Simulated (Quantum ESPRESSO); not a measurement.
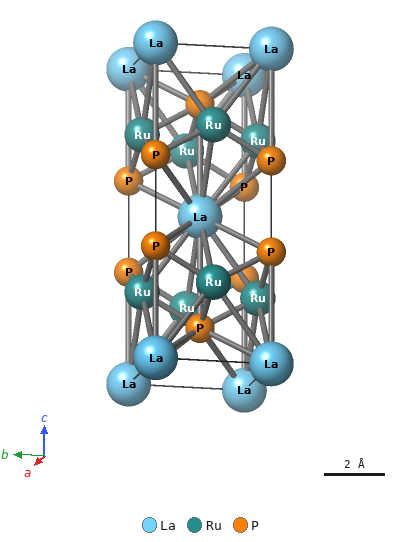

The input geometry (ball-and-stick view of the cell 2 times as large as that of the calculation, set on its symmetry axes, seen at an oblique angle). An atom can appear more than once, as a periodic image.

# LaRu₂P₂: band-structure run (part 1 of 2)

System: LaRu₂P₂ (I4/mmm, 5 atoms in the cell).
Method: Kohn-Sham DFT of a periodic cell, r2SCAN, SG15 PBE 1.2, no spin polarisation (Quantum ESPRESSO 7.5).

The structure derives from a Materials Project entry.

### Input file
```
&CONTROL
  calculation = 'scf'
  prefix = 'pwscf'
  outdir = './tmp'
  pseudo_dir = './pseudo'
  tprnfor = .true.
  tstress = .true.
  disk_io = 'low'
/
&SYSTEM
  ibrav = 0
  celldm(1) = 8
  nat = 5
  ntyp = 3
  ecutwfc = 70
  nbnd = 36
  input_dft = 'r2scan'
  occupations = 'smearing'
  smearing = 'fd'
  degauss = 0.00367493
  nosym = .true.
/
&ELECTRONS
  conv_thr = 1d-08
  electron_maxstep = 120
  mixing_beta = 0.5
/
ATOMIC_SPECIES
La   138.9055 La_ONCV_PBE-1.2.upf
Ru   101.0700 Ru_ONCV_PBE-1.2.upf
P     30.9738 P_ONCV_PBE-1.2.upf
CELL_PARAMETERS alat
 -0.4754349903800   0.4754349903800   1.2934288022004
  0.4754349903800  -0.4754349903800   1.2934288022004
  0.4754349903800   0.4754349903800  -1.2934288022004
ATOMIC_POSITIONS crystal
La     0.0000000000    0.0000000000    0.0000000000
Ru     0.2500000000    0.7500000000    0.5000000000
Ru     0.7500000000    0.2500000000    0.5000000000
P      0.3549102400    0.3549102400    0.0000000000
P      0.6450897600    0.6450897600    0.0000000000
K_POINTS automatic
4 4 4 0 0 0
```

### File bands.in
```
&CONTROL
  calculation = 'bands'
  prefix = 'pwscf'
  outdir = './tmp'
  pseudo_dir = './pseudo'
  disk_io = 'low'
  verbosity = 'high'
/
&SYSTEM
  ibrav = 0
  celldm(1) = 8
  nat = 5
  ntyp = 3
  ecutwfc = 70
  nbnd = 36
  input_dft = 'r2scan'
  occupations = 'smearing'
  smearing = 'fd'
  degauss = 0.00367493
  nosym = .true.
/
&ELECTRONS
  conv_thr = 1d-08
  electron_maxstep = 120
  mixing_beta = 0.5
  diago_full_acc = .true.
  startingwfc = 'random'
/
ATOMIC_SPECIES
La   138.9055 La_ONCV_PBE-1.2.upf
Ru   101.0700 Ru_ONCV_PBE-1.2.upf
P     30.9738 P_ONCV_PBE-1.2.upf
CELL_PARAMETERS alat
 -0.4754349903800   0.4754349903800   1.2934288022004
  0.4754349903800  -0.4754349903800   1.2934288022004
  0.4754349903800   0.4754349903800  -1.2934288022004
ATOMIC_POSITIONS crystal
La     0.0000000000    0.0000000000    0.0000000000
Ru     0.2500000000    0.7500000000    0.5000000000
Ru     0.7500000000    0.2500000000    0.5000000000
P      0.3549102400    0.3549102400    0.0000000000
P      0.6450897600    0.6450897600    0.0000000000
K_POINTS crystal
60
 0.0000000000  0.0000000000  0.0000000000 1
 0.0000000000  0.0000000000  0.0555555556 1
 0.0000000000  0.0000000000  0.1111111111 1
 0.0000000000  0.0000000000  0.1666666667 1
 0.0000000000  0.0000000000  0.2222222222 1
 0.0000000000  0.0000000000  0.2777777778 1
 0.0000000000  0.0000000000  0.3333333333 1
 0.0000000000  0.0000000000  0.3888888889 1
 0.0000000000  0.0000000000  0.4444444444 1
 0.0000000000  0.0000000000  0.5000000000 1
-0.0675565140  0.0675565140  0.5000000000 1
-0.1108008626  0.1108008626  0.4567556514 1
-0.1540452112  0.1540452112  0.4135113028 1
-0.1972895598  0.1972895598  0.3702669542 1
-0.2405339084  0.2405339084  0.3270226056 1
-0.2837782570  0.2837782570  0.2837782570 1
-0.2432385060  0.2432385060  0.2432385060 1
-0.2026987550  0.2026987550  0.2026987550 1
-0.1621590040  0.1621590040  0.1621590040 1
-0.1216192530  0.1216192530  0.1216192530 1
-0.0810795020  0.0810795020  0.0810795020 1
-0.0405397510  0.0405397510  0.0405397510 1
 0.0000000000  0.0000000000  0.0000000000 1
 0.1000000000  0.1000000000 -0.1000000000 1
 0.2000000000  0.2000000000 -0.2000000000 1
 0.3000000000  0.3000000000 -0.3000000000 1
 0.4000000000  0.4000000000 -0.4000000000 1
 0.5000000000  0.5000000000 -0.5000000000 1
 0.4639630428  0.5360369572 -0.4639630428 1
 0.4279260857  0.5720739143 -0.4279260857 1
 0.3918891285  0.6081108715 -0.3918891285 1
 0.3558521713  0.6441478287 -0.3558521713 1
 0.3198152142  0.6801847858 -0.3198152142 1
 0.2837782570  0.7162217430 -0.2837782570 1
 0.1418891285  0.6081108715 -0.1418891285 1
 0.0000000000  0.5000000000  0.0000000000 1
 0.0357142857  0.4642857143  0.0357142857 1
 0.0714285714  0.4285714286  0.0714285714 1
 0.1071428571  0.3928571429  0.1071428571 1
 0.1428571429  0.3571428571  0.1428571429 1
 0.1785714286  0.3214285714  0.1785714286 1
 0.2142857143  0.2857142857  0.2142857143 1
 0.2500000000  0.2500000000  0.2500000000 1
 0.3333333333  0.3333333333  0.1441478287 1
 0.4166666667  0.4166666667  0.0382956573 1
 0.5000000000  0.5000000000 -0.0675565140 1
 0.5000000000  0.5000000000 -0.1068695582 1
 0.5000000000  0.5000000000 -0.1461826024 1
 0.5000000000  0.5000000000 -0.1854956465 1
 0.5000000000  0.5000000000 -0.2248086907 1
 0.5000000000  0.5000000000 -0.2641217349 1
 0.5000000000  0.5000000000 -0.3034347791 1
 0.5000000000  0.5000000000 -0.3427478233 1
 0.5000000000  0.5000000000 -0.3820608675 1
 0.5000000000  0.5000000000 -0.4213739116 1
 0.5000000000  0.5000000000 -0.4606869558 1
 0.5000000000  0.5000000000 -0.5000000000 1
 0.0000000000  0.0000000000  0.5000000000 1
 0.1250000000  0.1250000000  0.3750000000 1
 0.2500000000  0.2500000000  0.2500000000 1
```

Machine: 4 threads of Arm Neoverse V2, 24 GiB of memory available, shared host.

Run as:
```bash
OMP_NUM_THREADS=1 mpirun -n 4 pw.x -nk 2 -in pw.in > pw.out
OMP_NUM_THREADS=1 mpirun -n 4 pw.x -nk 4 -in bands.in > bands.out
```

### Output
```
This program is part of the open-source Quantum ESPRESSO suite
     for quantum simulation of materials; please cite
         "P. Giannozzi et al., J. Phys.:Condens. Matter 21 395502 (2009);
         "P. Giannozzi et al., J. Phys.:Condens. Matter 29 465901 (2017);
         "P. Giannozzi et al., J. Chem. Phys. 152 154105 (2020);
          URL
     in publications or presentations arising from this work. More details at

     IMPORTANT: XC functional enforced from input :
     Exchange-correlation= R2SCAN
                           (   0   0   0   0   0 497 498)
     Any further DFT definition will be discarded
     Please, verify this is what you really want

     K-points division:     npool     =       2
     Subspace diagonalization in iterative solution of the eigenvalue problem:
     a serial algorithm will be used

     --------------------
     sticks:   dense  smooth     PW     G-vecs:    dense   smooth      PW
     Min        1237    1237    405                23675    23675    4437
     Max        1238    1238    406                23676    23676    4438
     Sum        2475    2475    811                47351    47351    8875

     Using Slab Decomposition

     bravais-lattice index     =            0
     lattice parameter (alat)  =       8.0000  a.u.
     unit-cell volume          =     598.7627 (a.u.)^3
     number of atoms/cell      =            5
     number of atomic types    =            3
     number of electrons       =        53.00
     number of Kohn-Sham states=           36
     kinetic-energy cutoff     =      70.0000  Ry
     charge density cutoff     =     280.0000  Ry
     scf convergence threshold =      1.0E-08
     mixing beta               =       0.5000
     number of iterations used =            8  plain     mixing
     Exchange-correlation= R2SCAN
                           (   0   0   0   0   0 497 498)

     celldm(1)=   8.000000  celldm(2)=   0.000000  celldm(3)=   0.000000
     celldm(4)=   0.000000  celldm(5)=   0.000000  celldm(6)=   0.000000

     crystal axes: (cart. coord. in units of alat)
               a(1) = (  -0.475435   0.475435   1.293429 )
               a(2) = (   0.475435  -0.475435   1.293429 )
               a(3) = (   0.475435   0.475435  -1.293429 )

     reciprocal axes: (cart. coord. in units 2 pi/alat)
               b(1) = (  0.000000  1.051668  0.386569 )
               b(2) = (  1.051668  0.000000  0.386569 )
               b(3) = (  1.051668  1.051668  0.000000 )

     PseudoPot. # 1 for La read from file:
     La_ONCV_PBE-1.2.upf
     Pseudo is Norm-conserving, Zval = 11.0
     Generated using ONCVPSP code by D. R. Hamann
     Using radial grid of  602 points,  8 beta functions with:
                l(1) =   0
                l(2) =   0
                l(3) =   1
                l(4) =   1
                l(5) =   2
                l(6) =   2
                l(7) =   3
                l(8) =   3

     PseudoPot. # 2 for Ru read from file:
     Ru_ONCV_PBE-1.2.upf
     Pseudo is Norm-conserving, Zval = 16.0
     Generated using ONCVPSP code by D. R. Hamann
     Using radial grid of  602 points,  6 beta functions with:
                l(1) =   0
                l(2) =   0
                l(3) =   1
                l(4) =   1
                l(5) =   2
                l(6) =   2

     PseudoPot. # 3 for P  read from file:
     P_ONCV_PBE-1.2.upf
     Pseudo is Norm-conserving, Zval =  5.0
     Generated using ONCVPSP code by D. R. Hamann
     Using radial grid of  602 points,  4 beta functions with:
                l(1) =   0
                l(2) =   0
                l(3) =   1
                l(4) =   1

     atomic species   valence    mass     pseudopotential
     La               11.00   138.90550     La( 1.00)
     Ru               16.00   101.07000     Ru( 1.00)
     P                 5.00    30.97380     P ( 1.00)

     No symmetry found

   Cartesian axes

     site n.     atom                  positions (alat units)
         1        La     tau(   1) = (   0.0000000   0.0000000   0.0000000  )
         2        Ru     tau(   2) = (   0.4754350  -0.0000000   0.6467144  )
         3        Ru     tau(   3) = (   0.0000000   0.4754350   0.6467144  )
         4        P      tau(   4) = (   0.0000000  -0.0000000   0.9181023  )
         5        P      tau(   5) = (  -0.0000000  -0.0000000   1.6687554  )

     number of k points=    36  Fermi-Dirac smearing, width (Ry)=  0.0037
                       cart. coord. in units 2pi/alat
        k(    1) = (   0.0000000   0.0000000   0.0000000), wk =   0.0312500
        k(    2) = (   0.2629171   0.2629171   0.0000000), wk =   0.0625000
        k(    3) = (  -0.5258342  -0.5258342   0.0000000), wk =   0.0312500
        k(    4) = (   0.2629171   0.0000000   0.0966424), wk =   0.0625000
        k(    5) = (   0.5258342   0.2629171   0.0966424), wk =   0.0625000
        k(    6) = (  -0.2629171  -0.5258342   0.0966424), wk =   0.0625000
        k(    7) = (   0.0000000  -0.2629171   0.0966424), wk =   0.0625000
        k(    8) = (  -0.5258342  -0.0000000  -0.1932847), wk =   0.0312500
        k(    9) = (  -0.2629171   0.2629171  -0.1932847), wk =   0.0625000
        k(   10) = (  -1.0516685  -0.5258342  -0.1932847), wk =   0.0312500
        k(   11) = (   0.0000000   0.2629171   0.0966424), wk =   0.0625000
        k(   12) = (   0.2629171   0.5258342   0.0966424), wk =   0.0625000
        k(   13) = (  -0.5258342  -0.2629171   0.0966424), wk =   0.0625000
        k(   14) = (  -0.2629171   0.0000000   0.0966424), wk =   0.0625000
        k(   15) = (   0.2629171   0.2629171   0.1932847), wk =   0.0625000
        k(   16) = (   0.5258342   0.5258342   0.1932847), wk =   0.0625000
        k(   17) = (  -0.2629171  -0.2629171   0.1932847), wk =   0.0625000
        k(   18) = (   0.0000000   0.0000000   0.1932847), wk =   0.0625000
        k(   19) = (  -0.5258342   0.2629171  -0.0966424), wk =   0.0625000
        k(   20) = (  -0.2629171   0.5258342  -0.0966424), wk =   0.0625000
        k(   21) = (  -1.0516685  -0.2629171  -0.0966424), wk =   0.0625000
        k(   22) = (  -0.7887514   0.0000000  -0.0966424), wk =   0.0625000
        k(   23) = (  -0.2629171   0.2629171   0.0000000), wk =   0.0625000
        k(   24) = (   0.0000000   0.5258342   0.0000000), wk =   0.0625000
        k(   25) = (  -0.7887514  -0.2629171   0.0000000), wk =   0.0625000
        k(   26) = (  -0.5258342   0.0000000   0.0000000), wk =   0.0625000
        k(   27) = (  -0.0000000  -0.5258342  -0.1932847), wk =   0.0312500
        k(   28) = (   0.2629171  -0.2629171  -0.1932847), wk =   0.0625000
        k(   29) = (  -0.5258342  -1.0516685  -0.1932847), wk =   0.0312500
        k(   30) = (   0.2629171  -0.5258342  -0.0966424), wk =   0.0625000
        k(   31) = (   0.5258342  -0.2629171  -0.0966424), wk =   0.0625000
        k(   32) = (  -0.2629171  -1.0516685  -0.0966424), wk =   0.0625000
        k(   33) = (   0.0000000  -0.7887514  -0.0966424), wk =   0.0625000
        k(   34) = (  -0.5258342  -0.5258342  -0.3865694), wk =   0.0312500
        k(   35) = (  -0.2629171  -0.2629171  -0.3865694), wk =   0.0625000
        k(   36) = (  -1.0516685  -1.0516685  -0.3865694), wk =   0.0312500

     Dense  grid:    47351 G-vectors     FFT dimensions: (  64,  64,  64)

     WARNING: libxc functional with ID  497 depends
      on external parameters: check the user_guide of
      QE if you need to modify them or to check their
      default values.

     WARNING: libxc functional with ID  498 depends
      on external parameters: check the user_guide of
      QE if you need to modify them or to check their
      default values.

     Initial potential from superposition of free atoms

     starting charge      52.5322, renormalised to      53.0000
     Starting wfcs are random

     Self-consistent Calculation

     iteration #  1     ecut=    70.00 Ry     beta= 0.50
     Davidson diagonalization with overlap
     ethr =  1.00E-02,  avg # of iterations =  9.9

     total energy              =    -467.67474932 Ry
     estimated scf accuracy    <      17.06560523 Ry

     iteration #  2     ecut=    70.00 Ry     beta= 0.50
     Davidson diagonalization with overlap
     ethr =  1.00E-02,  avg # of iterations =  1.1

     total energy              =    -467.35726123 Ry
     estimated scf accuracy    <       6.95806585 Ry

     iteration #  3     ecut=    70.00 Ry     beta= 0.50
     Davidson diagonalization with overlap
     ethr =  1.00E-02,  avg # of iterations =  2.0

     total energy              =    -467.45651614 Ry
     estimated scf accuracy    <      10.76974421 Ry

     iteration #  4     ecut=    70.00 Ry     beta= 0.50
     Davidson diagonalization with overlap
     ethr =  1.00E-02,  avg # of iterations =  1.1

     total energy              =    -467.94368363 Ry
     estimated scf accuracy    <       0.37064644 Ry

     iteration #  5     ecut=    70.00 Ry     beta= 0.50
     Davidson diagonalization with overlap
     ethr =  6.99E-04,  avg # of iterations =  4.4

     total energy              =    -467.97244071 Ry
     estimated scf accuracy    <       0.02177025 Ry

     iteration #  6     ecut=    70.00 Ry     beta= 0.50
     Davidson diagonalization with overlap
     c_bands:  2 eigenvalues not converged
     ethr =  4.11E-05,  avg # of iterations = 16.4

     total energy              =    -467.98014403 Ry
     estimated scf accuracy    <       0.00309438 Ry

     iteration #  7     ecut=    70.00 Ry     beta= 0.50
     Davidson diagonalization with overlap
     c_bands:  1 eigenvalues not converged
     c_bands:  1 eigenvalues not converged
     c_bands:  1 eigenvalues not converged
     c_bands:  1 eigenvalues not converged
     c_bands:  1 eigenvalues not converged
     ethr =  5.84E-06,  avg # of iterations = 13.2

     total energy              =    -467.98049475 Ry
     estimated scf accuracy    <       0.00074841 Ry

     iteration #  8     ecut=    70.00 Ry     beta= 0.50
     Davidson diagonalization with overlap
     c_bands:  1 eigenvalues not converged
     c_bands:  1 eigenvalues not converged
     c_bands:  1 eigenvalues not converged
     c_bands:  1 eigenvalues not converged
     c_bands:  1 eigenvalues not converged
     ethr =  1.41E-06,  avg # of iterations =  7.7

     total energy              =    -467.98054987 Ry
     estimated scf accuracy    <       0.00088503 Ry

     iteration #  9     ecut=    70.00 Ry     beta= 0.50
     Davidson diagonalization with overlap
     ethr =  1.41E-06,  avg # of iterations =  1.2

     total energy              =    -467.98058641 Ry
     estimated scf accuracy    <       0.00006618 Ry

     iteration # 10     ecut=    70.00 Ry     beta= 0.50
     Davidson diagonalization with overlap
     ethr =  1.25E-07,  avg # of iterations =  4.6

     total energy              =    -467.98059721 Ry
     estimated scf accuracy    <       0.00001169 Ry

     iteration # 11     ecut=    70.00 Ry     beta= 0.50
     Davidson diagonalization with overlap
     ethr =  2.21E-08,  avg # of iterations =  4.2

     total energy              =    -467.98059824 Ry
     estimated scf accuracy    <       0.00000432 Ry

     iteration # 12     ecut=    70.00 Ry     beta= 0.50
     Davidson diagonalization with overlap
     ethr =  8.15E-09,  avg # of iterations =  3.8

     total energy              =    -467.98059872 Ry
     estimated scf accuracy    <       0.00000025 Ry

     iteration # 13     ecut=    70.00 Ry     beta= 0.50
     Davidson diagonalization with overlap
     ethr =  4.71E-10,  avg # of iterations =  5.8

     total energy              =    -467.98059885 Ry
     estimated scf accuracy    <       0.00000006 Ry

     iteration # 14     ecut=    70.00 Ry     beta= 0.50
     Davidson diagonalization with overlap
     ethr =  1.16E-10,  avg # of iterations =  1.9

     total energy              =    -467.98059885 Ry
     estimated scf accuracy    <       0.00000002 Ry

     iteration # 15     ecut=    70.00 Ry     beta= 0.50
     Davidson diagonalization with overlap
     ethr =  3.00E-11,  avg # of iterations =  3.0

     End of self-consistent calculation

          k = 0.0000 0.0000 0.0000 (  5947 PWs)   bands (ev):

   -59.7115 -59.6468 -28.9051 -28.9051 -28.5821 -28.5821 -28.5591 -28.4730
   -18.8060  -1.9371  -1.6925  -1.6925   2.3323   3.9707   8.7543  10.0887
    10.0887  10.8217  10.8670  11.8261  11.8261  13.9890  14.2537  14.8271
    15.0126  15.0126  15.2933  17.0429  18.2351  18.2351  18.8961  19.2844
    19.7231  19.7289  20.2553  20.6142

          k = 0.2629 0.2629 0.0000 (  5942 PWs)   bands (ev):

   -59.6951 -59.6628 -28.9326 -28.7731 -28.7275 -28.5643 -28.5364 -28.4934
   -18.7754  -1.9694  -1.8802  -1.8614   3.2304   4.1226   8.8665  10.1244
    10.2397  10.7769  10.8041  11.7733  12.3364  13.3788  13.7758  13.9712
    14.1901  14.3698  15.5966  16.3815  17.1774  18.0216  19.3795  19.4012
    19.6250  20.0193  20.4501  20.6447

          k =-0.5258-0.5258 0.0000 (  5906 PWs)   bands (ev):
```

Run time: the r2SCAN band structure behind this (5 atoms in its input) needed 10 min (wall time) on 4 MPI ranks of Arm Neoverse V2. The machine was shared with other jobs.
